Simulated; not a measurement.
**Single-point calculation of C₇H₁₅AlO**

System: C₇H₁₅AlO (Al(CO)Et3).
Method: RKS PBE0-D4/def2-SVP.

The geometry comes from this level: PBE-D4/def2-SVP.

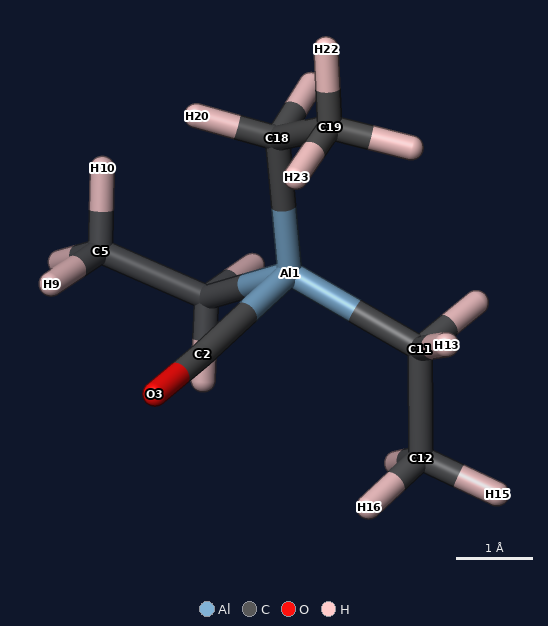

*The input geometry (stick view, seen at a tilt; atoms are numbered from 1 in the order of the input). Sticks mark near contacts.*

**Input file**
```yaml
crystal:
  periodic: [false, false, false]
  atoms:
    - {symbol: Al, position_ang: [0.008003, 0.000973, -0.160323]}
    - {symbol: C, position_ang: [-0.023016, 0.111655, 1.950901]}
    - {symbol: O, position_ang: [-0.071184, 0.111938, 3.094056]}
    - {symbol: C, position_ang: [1.970374, 0.258160, -0.469734]}
    - {symbol: C, position_ang: [2.897860, -0.848619, 0.050704]}
    - {symbol: H, position_ang: [2.285266, 1.251353, -0.079256]}
    - {symbol: H, position_ang: [2.072649, 0.348695, -1.577296]}
    - {symbol: H, position_ang: [3.963868, -0.685991, -0.220943]}
    - {symbol: H, position_ang: [2.863089, -0.932803, 1.158440]}
    - {symbol: H, position_ang: [2.614477, -1.845925, -0.346849]}
    - {symbol: C, position_ang: [-1.229088, 1.525427, -0.561944]}
    - {symbol: C, position_ang: [-0.705581, 2.931112, -0.234702]}
    - {symbol: H, position_ang: [-2.217272, 1.350182, -0.081301]}
    - {symbol: H, position_ang: [-1.431434, 1.440408, -1.656373]}
    - {symbol: H, position_ang: [-1.401660, 3.737886, -0.553757]}
    - {symbol: H, position_ang: [-0.539121, 3.069454, 0.855786]}
    - {symbol: H, position_ang: [0.268698, 3.135038, -0.727451]}
    - {symbol: C, position_ang: [-0.725843, -1.864569, -0.287209]}
    - {symbol: C, position_ang: [-2.182800, -2.062272, 0.152289]}
    - {symbol: H, position_ang: [-0.052465, -2.578135, 0.237890]}
    - {symbol: H, position_ang: [-0.616464, -2.119586, -1.368897]}
    - {symbol: H, position_ang: [-2.553689, -3.094658, -0.031674]}
    - {symbol: H, position_ang: [-2.321458, -1.865642, 1.237887]}
    - {symbol: H, position_ang: [-2.873168, -1.374092, -0.380255]}
basis:
  gaussian: {orbitals: def2-SVP, initial_orbitals: start.molden}
hamiltonian: {xc: pbe0, dispersion: d4}
scf: {omitted_lower_state_checks: [starts]}
output: {orbitals: {seedname: orbitals}}
```

Command:
```bash
dft run in.yaml --threads 4 --pin off --events-out ev --progress --plain --max-ram 6963MiB
```

**What the program printed**
```
Functional definition: PBE0
  name "PBE0"
  cite "Adamo & Barone, J. Chem. Phys. 110, 6158 (1999) doi:10.1063/1.478522"
  cite "Perdew, Burke & Ernzerhof, Phys. Rev. Lett. 77, 3865 (1996) doi:10.1103/PhysRevLett.77.3865"
  parent pbe
  parameter a = 0.25
  parameter kappa = 0.804
  parameter beta = 0.06672455060314922
  exchange = (1 - a)*pbe_x(kappa = kappa, mu = beta*pi^2/3) + a*exact_x
  correlation = pbe_c(beta = beta)
these checks for a lower state are left out or cut short: starts
2345 factors; their error is unknown
mean field evaluation 1: about -16123.9267 eV, gradient 8.1e0 eV
mean field evaluation 2: about -16124.1043 eV, gradient 1.3e-1 eV
mean field evaluation 4: about -16124.1757 eV, gradient 2.8e-4 eV
mean field -16124.17572856 eV, -592.5525286655 hartree, gradient 1.5e-5 eV, S^2 0.000000; 0 other end points of the search recorded, 0 dependent functions left out
reference -16124.17576303 eV, -592.5525299323 hartree; 39, 39 occupied and 166, 166 virtual orbitals, 2345 factors
Total energy: -16124.65334168 eV, -592.5700806241 hartree
Checks for a lower state left out: starts
```

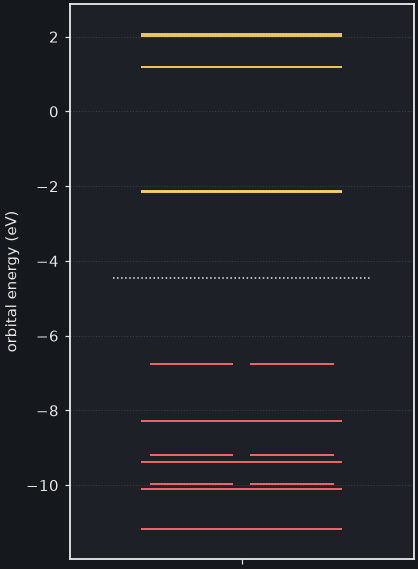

*Orbital energies near the frontier; the dotted line parts filled from empty levels, and levels within 0.02 eV of each other stand side by side.*

Highest filled −6.77 eV, lowest empty −2.15 eV, 4.62 eV apart.

**Results in brief**

- outcome: converged
- total energy: −16124.6533 eV
- mean-field energy: −16124.1758 eV
- dispersion energy: −0.4776 eV
- SCF solution under orbital rotations: stable
- HOMO: −6.77 eV
- LUMO: −2.15 eV
- hardware: 4 threads of Arm Neoverse V2, 23 GiB of memory available, shared host
- wall time: 4.9 s (CPU time 19 s)
- peak memory: 0.83 GiB
